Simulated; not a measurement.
# C₁₈H₁₂: one molecule under many settings

How do the results and run time of C₁₈H₁₂ respond when the settings are drawn wide?

The runs use an electronic-structure code, Gaussian basis; the settings change from run to run.

**1. The relaxed structure**

An earlier PBE0-D4 in a triple-zeta def2 set relaxation fixed the geometry.

SMILES `c1ccc2c(c1)ccc1ccc3ccccc3c12`, 30 atoms, charge 0, spin multiplicity 1.

Atoms are counted from 1 here; the program's logs count them from 0.

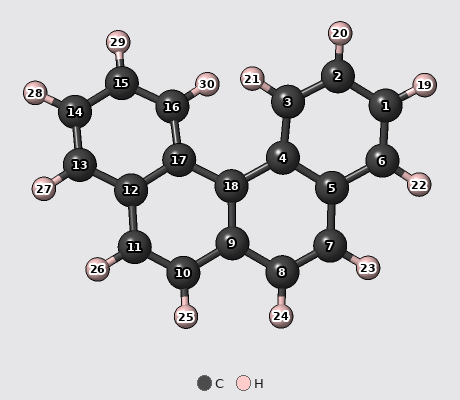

The geometry (carbon dark grey, hydrogen pink); atoms are numbered from 1 in the order of the file.

**2. B97/STO-3G**

This run has coordinates scaled by 1.05, high accuracy.

Input file in.yaml:

```yaml
crystal:
  periodic: [false, false, false]
  atoms:
    - {symbol: C, position_ang: [-1.262200, 4.004004, 0.890573]}
    - {symbol: C, position_ang: [-0.871349, 2.994843, 1.885109]}
    - {symbol: C, position_ang: [-0.412896, 1.693648, 1.468693]}
    - {symbol: C, position_ang: [-0.318960, 1.321812, 0.037598]}
    - {symbol: C, position_ang: [-0.596519, 2.396659, -0.959415]}
    - {symbol: C, position_ang: [-1.102809, 3.708946, -0.507643]}
    - {symbol: C, position_ang: [-0.283797, 2.170631, -2.398947]}
    - {symbol: C, position_ang: [0.356403, 0.971951, -2.812506]}
    - {symbol: C, position_ang: [0.598440, -0.143693, -1.851780]}
    - {symbol: C, position_ang: [1.303933, -1.370509, -2.324473]}
    - {symbol: C, position_ang: [1.528940, -2.469407, -1.452972]}
    - {symbol: C, position_ang: [0.934563, -2.477739, -0.086299]}
    - {symbol: C, position_ang: [1.023577, -3.689711, 0.753773]}
    - {symbol: C, position_ang: [0.325652, -3.779061, 2.007721]}
    - {symbol: C, position_ang: [-0.525347, -2.659705, 2.435649]}
    - {symbol: C, position_ang: [-0.596641, -1.451600, 1.653276]}
    - {symbol: C, position_ang: [0.177118, -1.287892, 0.400423]}
    - {symbol: C, position_ang: [0.145783, -0.035060, -0.451473]}
    - {symbol: H, position_ang: [-1.642220, 5.022785, 1.225924]}
    - {symbol: H, position_ang: [-0.910492, 3.246748, 2.994405]}
    - {symbol: H, position_ang: [-0.057930, 0.963410, 2.260232]}
    - {symbol: H, position_ang: [-1.334225, 4.499166, -1.294895]}
    - {symbol: H, position_ang: [-0.508051, 3.001979, -3.144257]}
    - {symbol: H, position_ang: [0.673944, 0.826324, -3.896567]}
    - {symbol: H, position_ang: [1.683822, -1.392272, -3.397990]}
    - {symbol: H, position_ang: [2.107492, -3.385675, -1.803182]}
    - {symbol: H, position_ang: [1.634320, -4.570780, 0.368455]}
    - {symbol: H, position_ang: [0.393153, -4.722688, 2.640015]}
    - {symbol: H, position_ang: [-1.150741, -2.752206, 3.382143]}
    - {symbol: H, position_ang: [-1.312944, -0.634910, 1.978431]}
basis:
  gaussian: {orbitals: STO-3G}
hamiltonian: {xc: {name: B97}}
accuracy: high
output: {forces: true}
```

Run with:

```
$ dft run in.yaml --threads 10 --pin off --events-out ev --progress --plain --max-ram 110592MiB --backend cpu
```

The log of the run, cut to the lines that bear on the results:

```text
Functional definition: B97
  name "B97"
  cite "Becke, J. Chem. Phys. 107, 8554 (1997) doi:10.1063/1.475007"
[...]
      + integral(e_c_pw_opposite_spin*poly(b97_u_opposite, cos0, cos1, cos2))
2528 factors; integrals over basis functions are off by at most 2.9e-8 eV
[...]
mean field -18626.53754022 eV, -684.5126290825 hartree, gradient 5.6e-8 eV, S^2 0.000000; 0 other end points of the search recorded, 0 dependent functions left out
[...]
reference -18626.53754287 eV, -684.5126291799 hartree; 60, 60 occupied and 42, 42 virtual orbitals, 2528 factors
Total energy: -18626.53754287 eV, -684.5126291799 hartree
Atom 0 at    -1.262200     4.004004     0.890573 Å, force     0.340452    -0.658480    -0.507590 eV/Å
Atom 1 at    -0.871349     2.994843     1.885109 Å, force     0.162388    -0.414837    -0.680717 eV/Å
Atom 2 at    -0.412896     1.693648     1.468693 Å, force    -0.200757     0.717006    -0.120351 eV/Å
Atom 3 at    -0.318960     1.321812     0.037598 Å, force    -0.043265     0.485790     0.072990 eV/Å
Atom 4 at    -0.596519     2.396659    -0.959415 Å, force     0.078068     0.032616     0.220001 eV/Å
Atom 5 at    -1.102809     3.708946    -0.507643 Å, force     0.086248    -0.133068     0.695768 eV/Å
Atom 6 at    -0.283797     2.170631    -2.398947 Å, force     0.461634    -0.825438    -0.060763 eV/Å
Atom 7 at     0.356403     0.971951    -2.812506 Å, force    -0.414358     0.672982     0.433017 eV/Å
[...]
Atom 14 at    -0.525347    -2.659705     2.435649 Å, force     0.282914     0.307793    -0.698029 eV/Å
Atom 15 at    -0.596641    -1.451600     1.653276 Å, force     0.201055    -0.716955     0.120740 eV/Å
Atom 16 at     0.177118    -1.287892     0.400423 Å, force    -0.029379    -0.468359     0.151494 eV/Å
Atom 17 at     0.145783    -0.035060    -0.451473 Å, force     0.162088    -0.038934    -0.501920 eV/Å
Atom 18 at    -1.642220     5.022785     1.225924 Å, force     0.476902    -1.253751    -0.401368 eV/Å
Atom 19 at    -0.910492     3.246748     2.994405 Å, force     0.029209    -0.302053    -1.370504 eV/Å
Atom 20 at    -0.057930     0.963410     2.260232 Å, force    -0.446548     0.853535    -0.963727 eV/Å
Atom 21 at    -1.334225     4.499166    -1.294895 Å, force     0.283119    -0.982042     0.989845 eV/Å
Atom 22 at    -0.508051     3.001979    -3.144257 Å, force     0.288947    -1.033382     0.927648 eV/Å
Atom 23 at     0.673944     0.826324    -3.896567 Å, force    -0.400565     0.179827     1.351238 eV/Å
Atom 24 at     1.683822    -1.392272    -3.397990 Å, force    -0.469547     0.028986     1.340643 eV/Å
Atom 25 at     2.107492    -3.385675    -1.803182 Å, force    -0.728166     1.138626     0.430367 eV/Å
Atom 26 at     1.634320    -4.570780     0.368455 Å, force    -0.762129     1.096620     0.490546 eV/Å
Atom 27 at     0.393153    -4.722688     2.640015 Å, force    -0.097150     1.162354    -0.774386 eV/Å
Atom 28 at    -1.150741    -2.752206     3.382143 Å, force     0.787661     0.106131    -1.156992 eV/Å
Atom 29 at    -1.312944    -0.634910     1.978431 Å, force     0.885709    -0.958497    -0.392413 eV/Å
Dipole moment:     0.002615    -0.000627    -0.008000 e Å
```

It took 11 s on 10 threads of AMD EPYC 7R13, shared host; peak memory 1.3 GiB.

Largest force 1.423 eV/Å, dipole 0.04 D.

**3. wB97M-V/cc-pVTZ**

This run has the search for lower states set to light.

Input file in.yaml:

```yaml
crystal:
  periodic: [false, false, false]
  atoms:
    - {symbol: C, position_ang: [-1.202095, 3.813338, 0.848165]}
    - {symbol: C, position_ang: [-0.829856, 2.852231, 1.795342]}
    - {symbol: C, position_ang: [-0.393234, 1.612998, 1.398755]}
    - {symbol: C, position_ang: [-0.303771, 1.258869, 0.035808]}
    - {symbol: C, position_ang: [-0.568113, 2.282533, -0.913728]}
    - {symbol: C, position_ang: [-1.050294, 3.532330, -0.483470]}
    - {symbol: C, position_ang: [-0.270283, 2.067267, -2.284711]}
    - {symbol: C, position_ang: [0.339431, 0.925668, -2.678577]}
    - {symbol: C, position_ang: [0.569943, -0.136851, -1.763600]}
    - {symbol: C, position_ang: [1.241840, -1.305247, -2.213784]}
    - {symbol: C, position_ang: [1.456133, -2.351816, -1.383783]}
    - {symbol: C, position_ang: [0.890060, -2.359751, -0.082190]}
    - {symbol: C, position_ang: [0.974835, -3.514010, 0.717879]}
    - {symbol: C, position_ang: [0.310145, -3.599106, 1.912115]}
    - {symbol: C, position_ang: [-0.500330, -2.533052, 2.319665]}
    - {symbol: C, position_ang: [-0.568230, -1.382476, 1.574549]}
    - {symbol: C, position_ang: [0.168684, -1.226563, 0.381355]}
    - {symbol: C, position_ang: [0.138841, -0.033391, -0.429974]}
    - {symbol: H, position_ang: [-1.564019, 4.783604, 1.167546]}
    - {symbol: H, position_ang: [-0.867136, 3.092141, 2.851815]}
    - {symbol: H, position_ang: [-0.055171, 0.917533, 2.152602]}
    - {symbol: H, position_ang: [-1.270690, 4.284920, -1.233233]}
    - {symbol: H, position_ang: [-0.483858, 2.859027, -2.994531]}
    - {symbol: H, position_ang: [0.641852, 0.786975, -3.711017]}
    - {symbol: H, position_ang: [1.603640, -1.325973, -3.236181]}
    - {symbol: H, position_ang: [2.007136, -3.224452, -1.717317]}
    - {symbol: H, position_ang: [1.556495, -4.353124, 0.350909]}
    - {symbol: H, position_ang: [0.374432, -4.497798, 2.514300]}
    - {symbol: H, position_ang: [-1.095944, -2.621148, 3.221089]}
    - {symbol: H, position_ang: [-1.250423, -0.604676, 1.884220]}
basis:
  gaussian: {orbitals: cc-pVTZ}
hamiltonian: {xc: {name: wB97M-V}}
scf: {lower_state_search: light}
output: {forces: true}
```

Run with:

```
$ dft run in.yaml --threads 10 --pin off --events-out ev --progress --plain --max-ram 110592MiB --backend cuda --devices 0, --max-vram 75GiB
```

The log of the run, cut to the lines that bear on the results:

```text
Functional definition: wB97M-V
  name "wB97M-V"
  cite "Mardirossian & Head-Gordon, J. Chem. Phys. 144, 214110 (2016) doi:10.1063/1.4952647"
  cite "Becke, J. Chem. Phys. 107, 8554 (1997) doi:10.1063/1.475007"
  cite "Vydrov & Van Voorhis, J. Chem. Phys. 133, 244103 (2010) doi:10.1063/1.3521275"
  # Of w^i u^j: cxij and so on, Table III.
[...]
  gx(w, u) = 1 - cx + cx01*u + cx10*w
  gss(w, u) = css00 + css04*u^4 + css10*w + css20*w^2 + css43*w^4*u^3
  gos(w, u) = cos00 + cos10*w + (cos20 + cos21*u)*w^2 + (cos60 + cos61*u)*w^6
[...]
      + integral(e_c_pw_mod_opposite_spin*gos(b97_w_opposite, b97_u_opposite)) + vv10(b, c)
3672 factors; their error is unknown
924 factors; integrals over basis functions are off by at most 6.3e-6 eV
[...]
Atom 20 at    -0.055171     0.917533     2.152602 Å, force    -0.023818     0.085858    -0.051905 eV/Å
Atom 21 at    -1.270690     4.284920    -1.233233 Å, force     0.011569    -0.054675     0.058175 eV/Å
Atom 22 at    -0.483858     2.859027    -2.994531 Å, force     0.021000    -0.063301     0.047859 eV/Å
Atom 23 at     0.641852     0.786975    -3.711017 Å, force    -0.029014     0.017358     0.074119 eV/Å
Atom 24 at     1.603640    -1.325973    -3.236181 Å, force    -0.020352    -0.005533     0.078654 eV/Å
Atom 25 at     2.007136    -3.224452    -1.717317 Å, force    -0.042100     0.068329     0.017273 eV/Å
Atom 26 at     1.556495    -4.353124     0.350909 Å, force    -0.040903     0.061589     0.032119 eV/Å
Atom 27 at     0.374432    -4.497798     2.514300 Å, force    -0.003973     0.075282    -0.053307 eV/Å
Atom 28 at    -1.095944    -2.621148     3.221089 Å, force     0.050703     0.011592    -0.074601 eV/Å
Atom 29 at    -1.250423    -0.604676     1.884220 Å, force     0.046024    -0.090986    -0.015633 eV/Å
Dipole moment:     0.004708    -0.001125    -0.014430 e Å
```

It took 5.5 s on 1 × H100 with 10 threads of AMD EPYC 7R13, shared host; peak host memory 1.7 GiB.

Largest force 0.465 eV/Å, dipole 0.07 D.

**4. MP2/def2-mTZVP**

This run has multiplicity 3, restricted open-shell orbitals, atoms shaken by 0.08 Å.

Input file in.yaml:

```yaml
crystal:
  periodic: [false, false, false]
  atoms:
    - {symbol: C, position_ang: [-1.250785, 3.700616, 0.771423]}
    - {symbol: C, position_ang: [-0.643168, 2.805110, 1.721366]}
    - {symbol: C, position_ang: [-0.490634, 1.672164, 1.355495]}
    - {symbol: C, position_ang: [-0.310822, 1.252484, 0.019707]}
    - {symbol: C, position_ang: [-0.738236, 2.335199, -0.857950]}
    - {symbol: C, position_ang: [-1.032716, 3.626944, -0.540914]}
    - {symbol: C, position_ang: [-0.092822, 1.965013, -2.245322]}
    - {symbol: C, position_ang: [0.411492, 1.147947, -2.679123]}
    - {symbol: C, position_ang: [0.613515, -0.135602, -1.774626]}
    - {symbol: C, position_ang: [1.269669, -1.350289, -2.210999]}
    - {symbol: C, position_ang: [1.446209, -2.488818, -1.424599]}
    - {symbol: C, position_ang: [0.840390, -2.352544, -0.118743]}
    - {symbol: C, position_ang: [0.918295, -3.484593, 0.737183]}
    - {symbol: C, position_ang: [0.310898, -3.559426, 1.946968]}
    - {symbol: C, position_ang: [-0.588975, -2.576810, 2.256002]}
    - {symbol: C, position_ang: [-0.618361, -1.345715, 1.565273]}
    - {symbol: C, position_ang: [0.202314, -1.176363, 0.435874]}
    - {symbol: C, position_ang: [0.307539, 0.065336, -0.321166]}
    - {symbol: H, position_ang: [-1.660850, 4.773770, 1.025067]}
    - {symbol: H, position_ang: [-0.935872, 3.178715, 2.702155]}
    - {symbol: H, position_ang: [-0.024120, 0.908700, 2.116701]}
    - {symbol: H, position_ang: [-1.242374, 4.242821, -1.188774]}
    - {symbol: H, position_ang: [-0.555163, 2.793030, -2.936520]}
    - {symbol: H, position_ang: [0.552713, 0.829713, -3.699127]}
    - {symbol: H, position_ang: [1.537426, -1.325802, -3.263938]}
    - {symbol: H, position_ang: [2.043771, -3.218708, -1.516043]}
    - {symbol: H, position_ang: [1.535939, -4.350585, 0.411892]}
    - {symbol: H, position_ang: [0.407936, -4.478790, 2.454714]}
    - {symbol: H, position_ang: [-1.158792, -2.665671, 3.231955]}
    - {symbol: H, position_ang: [-1.217489, -0.760551, 1.718401]}
basis:
  gaussian: {orbitals: def2-mTZVP}
magnetization: {spin_polarized: false, initial_magnetization: 2}
hamiltonian: {xc: {name: HF}}
correlation: {method: mp2}
output: {forces: true}
```

The command is unchanged.

The log of the run, cut to the lines that bear on the results:

```text
Functional definition: HF
  name "HF"
  cite "Fock, Z. Phys. 61, 126 (1930) doi:10.1007/BF01340294"
  parent pbe
[...]
3579 factors; integrals over basis functions are off by at most 1.2e-3 eV
[...]
mean field -18728.65656428 eV, -688.2654339978 hartree, gradient 3.0e-6 eV, S^2 2.000000; 3 other end points of the search recorded, 0 dependent functions left out
[...]
unrestricted determinant -18730.10607889 eV, -688.3187026774 hartree, S^2 3.2046
18 core orbitals not correlated: weight in the atoms' cores, before any rotation towards them, 1.000 or more for the frozen orbitals, at most 0.000 for the correlated occupied ones
reference -18728.65656428 eV, -688.2654339978 hartree; 43, 41 occupied and 317, 319 virtual orbitals, 3579 factors
second order -64.31158947 eV of doubles, -0.22700736 eV of singles
[...]
Total energy: -18793.19516111 eV, -690.6371836857 hartree
[...]
Atom 20 at    -0.024120     0.908700     2.116701 Å, force    -1.130754     1.377324    -1.105355 eV/Å
Atom 21 at    -1.242374     4.242821    -1.188774 Å, force    -2.126892     6.631264    -6.573610 eV/Å
Atom 22 at    -0.555163     2.793030    -2.936520 Å, force     1.238113    -0.967001     0.688500 eV/Å
Atom 23 at     0.552713     0.829713    -3.699127 Å, force     0.455076     0.670232    -0.496045 eV/Å
Atom 24 at     1.537426    -1.325802    -3.263938 Å, force     0.241777    -0.209628    -0.075979 eV/Å
Atom 25 at     2.043771    -3.218708    -1.516043 Å, force     4.259809    -5.563961    -1.627049 eV/Å
Atom 26 at     1.535939    -4.350585     0.411892 Å, force    -0.473154     0.648127     0.045906 eV/Å
Atom 27 at     0.407936    -4.478790     2.454714 Å, force    -0.101979    -0.711926     1.039793 eV/Å
Atom 28 at    -1.158792    -2.665671     3.231955 Å, force     0.414679     0.146243    -1.365197 eV/Å
Atom 29 at    -1.217489    -0.760551     1.718401 Å, force   -11.530683    11.560739     3.564995 eV/Å
Dipole moment:    -0.101153     0.045300     0.071392 e Å
```

Wall time 8 s (1 × H100 with 10 threads of AMD EPYC 7R13, shared host); peak host memory 3 GiB.

Largest force 41.442 eV/Å, dipole 0.63 D.

**5. SPW92/6-31G**

This run has multiplicity 3, relativity set to none.

Input file in.yaml:

```yaml
crystal:
  periodic: [false, false, false]
  atoms:
    - {symbol: C, position_ang: [-1.202095, 3.813338, 0.848165]}
    - {symbol: C, position_ang: [-0.829856, 2.852231, 1.795342]}
    - {symbol: C, position_ang: [-0.393234, 1.612998, 1.398755]}
    - {symbol: C, position_ang: [-0.303771, 1.258869, 0.035808]}
    - {symbol: C, position_ang: [-0.568113, 2.282533, -0.913728]}
    - {symbol: C, position_ang: [-1.050294, 3.532330, -0.483470]}
    - {symbol: C, position_ang: [-0.270283, 2.067267, -2.284711]}
    - {symbol: C, position_ang: [0.339431, 0.925668, -2.678577]}
    - {symbol: C, position_ang: [0.569943, -0.136851, -1.763600]}
    - {symbol: C, position_ang: [1.241840, -1.305247, -2.213784]}
    - {symbol: C, position_ang: [1.456133, -2.351816, -1.383783]}
    - {symbol: C, position_ang: [0.890060, -2.359751, -0.082190]}
    - {symbol: C, position_ang: [0.974835, -3.514010, 0.717879]}
    - {symbol: C, position_ang: [0.310145, -3.599106, 1.912115]}
    - {symbol: C, position_ang: [-0.500330, -2.533052, 2.319665]}
    - {symbol: C, position_ang: [-0.568230, -1.382476, 1.574549]}
    - {symbol: C, position_ang: [0.168684, -1.226563, 0.381355]}
    - {symbol: C, position_ang: [0.138841, -0.033391, -0.429974]}
    - {symbol: H, position_ang: [-1.564019, 4.783604, 1.167546]}
    - {symbol: H, position_ang: [-0.867136, 3.092141, 2.851815]}
    - {symbol: H, position_ang: [-0.055171, 0.917533, 2.152602]}
    - {symbol: H, position_ang: [-1.270690, 4.284920, -1.233233]}
    - {symbol: H, position_ang: [-0.483858, 2.859027, -2.994531]}
    - {symbol: H, position_ang: [0.641852, 0.786975, -3.711017]}
    - {symbol: H, position_ang: [1.603640, -1.325973, -3.236181]}
    - {symbol: H, position_ang: [2.007136, -3.224452, -1.717317]}
    - {symbol: H, position_ang: [1.556495, -4.353124, 0.350909]}
    - {symbol: H, position_ang: [0.374432, -4.497798, 2.514300]}
    - {symbol: H, position_ang: [-1.095944, -2.621148, 3.221089]}
    - {symbol: H, position_ang: [-1.250423, -0.604676, 1.884220]}
basis:
  gaussian: {orbitals: 6-31G}
magnetization: {spin_polarized: true, initial_magnetization: 2}
hamiltonian: {xc: {name: SPW92}, pseudopotentials: {relativity: none}}
```

Run with:

```
$ dft run in.yaml --threads 10 --pin off --events-out ev --progress --plain --max-ram 110592MiB --backend cpu
```

The log of the run, cut to the lines that bear on the results:

```text
Functional definition: SPW92
  name "SPW92"
  cite "Dirac, Proc. Camb. Phil. Soc. 26, 376 (1930) doi:10.1017/S0305004100016108"
  cite "Slater, Phys. Rev. 81, 385 (1951) doi:10.1103/PhysRev.81.385"
  cite "Perdew & Wang, Phys. Rev. B 45, 13244 (1992) doi:10.1103/PhysRevB.45.13244"
[...]
3330 factors; their error is unknown
[...]
mean field -18682.01628590 eV, -686.5514353813 hartree, gradient 1.3e-5 eV, S^2 2.005206; 8 other end points of the search recorded, 0 dependent functions left out
reference -18682.01632364 eV, -686.5514367682 hartree; 61, 59 occupied and 125, 127 virtual orbitals, 3330 factors
Total energy: -18682.01632364 eV, -686.5514367682 hartree
```

Wall time 8 s (10 threads of AMD EPYC 7R13, shared host); peak memory 1.1 GiB.

⟨S²⟩ 2.005.

**6. B97M-V/6-31G***

Options: atoms shaken by 0.08 Å, density fitting with def2-universal-jkfit, high accuracy.

Input file in.yaml:

```yaml
crystal:
  periodic: [false, false, false]
  atoms:
    - {symbol: C, position_ang: [-1.101820, 3.777827, 0.868048]}
    - {symbol: C, position_ang: [-1.085466, 2.820708, 1.591492]}
    - {symbol: C, position_ang: [-0.539604, 1.478066, 1.314853]}
    - {symbol: C, position_ang: [-0.287468, 1.154824, 0.044505]}
    - {symbol: C, position_ang: [-0.529239, 2.168728, -0.903482]}
    - {symbol: C, position_ang: [-1.019238, 3.653741, -0.362049]}
    - {symbol: C, position_ang: [-0.207169, 2.032897, -2.274006]}
    - {symbol: C, position_ang: [0.264252, 0.985271, -2.855434]}
    - {symbol: C, position_ang: [0.553155, -0.072514, -1.767694]}
    - {symbol: C, position_ang: [1.351845, -1.198058, -2.350006]}
    - {symbol: C, position_ang: [1.284240, -2.347850, -1.499548]}
    - {symbol: C, position_ang: [0.928961, -2.439750, -0.145385]}
    - {symbol: C, position_ang: [1.126457, -3.488129, 0.849995]}
    - {symbol: C, position_ang: [0.308310, -3.577794, 2.015841]}
    - {symbol: C, position_ang: [-0.514435, -2.540576, 2.307898]}
    - {symbol: C, position_ang: [-0.595363, -1.279830, 1.641333]}
    - {symbol: C, position_ang: [0.206653, -1.283639, 0.371762]}
    - {symbol: C, position_ang: [0.223088, -0.094243, -0.328526]}
    - {symbol: H, position_ang: [-1.606113, 4.770451, 1.168614]}
    - {symbol: H, position_ang: [-0.837830, 3.108393, 2.862840]}
    - {symbol: H, position_ang: [0.031275, 0.934004, 2.182758]}
    - {symbol: H, position_ang: [-1.285644, 4.307463, -1.278716]}
    - {symbol: H, position_ang: [-0.575312, 2.750790, -2.795100]}
    - {symbol: H, position_ang: [0.605941, 0.703995, -3.569435]}
    - {symbol: H, position_ang: [1.628627, -1.167563, -3.195057]}
    - {symbol: H, position_ang: [1.973452, -3.205411, -1.848070]}
    - {symbol: H, position_ang: [1.368714, -4.489898, 0.330924]}
    - {symbol: H, position_ang: [0.330591, -4.441330, 2.541491]}
    - {symbol: H, position_ang: [-0.992942, -2.647174, 3.196272]}
    - {symbol: H, position_ang: [-1.205255, -0.617786, 1.828136]}
basis:
  gaussian: {orbitals: "6-31G*", fitting: {mean_field: def2-universal-jkfit}}
hamiltonian: {xc: {name: B97M-V}}
accuracy: high
```

Run with:

```
$ dft run in.yaml --threads 10 --pin off --events-out ev --progress --plain --max-ram 110592MiB --backend cuda --devices 0, --max-vram 75GiB
```

The log of the run, cut to the lines that bear on the results:

```text
Functional definition: B97M-V
  name "B97M-V"
  cite "Mardirossian & Head-Gordon, J. Chem. Phys. 142, 074111 (2015) doi:10.1063/1.4907719"
  cite "Becke, J. Chem. Phys. 107, 8554 (1997) doi:10.1063/1.475007"
  cite "Vydrov & Van Voorhis, J. Chem. Phys. 133, 244103 (2010) doi:10.1063/1.3521275"
  # Of w^i u^j: cxij and so on, Table III.
[...]
  gx(w, u) = cx00 + cx01*u + cx02*u^2 + (cx10 + cx11*u)*w
  gss(w, u) = css00 + css02*u^2 + css10*w + (css32*w^3 + css42*w^4)*u^2
  gos(w, u) = cos00 + cos01*u + cos03*u^3 + cos10*w + cos32*w^3*u^2
[...]
      + integral(e_c_pw_mod_opposite_spin*gos(b97_w_opposite, b97_u_opposite)) + vv10(b, c)
1566 factors; integrals over basis functions are off by at most 7.2e-2 eV
[...]
mean field -18851.67562822 eV, -692.7863012125 hartree, gradient 4.5e-8 eV, S^2 0.000000; 0 other end points of the search recorded, 0 dependent functions left out
reference -18851.67563500 eV, -692.7863014617 hartree; 60, 60 occupied and 234, 234 virtual orbitals, 1566 factors
Total energy: -18851.67563500 eV, -692.7863014617 hartree
```

Run time: 5 s. Hardware: 1 × H100 with 10 threads of AMD EPYC 7R13, shared host; peak host memory 1.6 GiB.

[end of part 1 of 2]
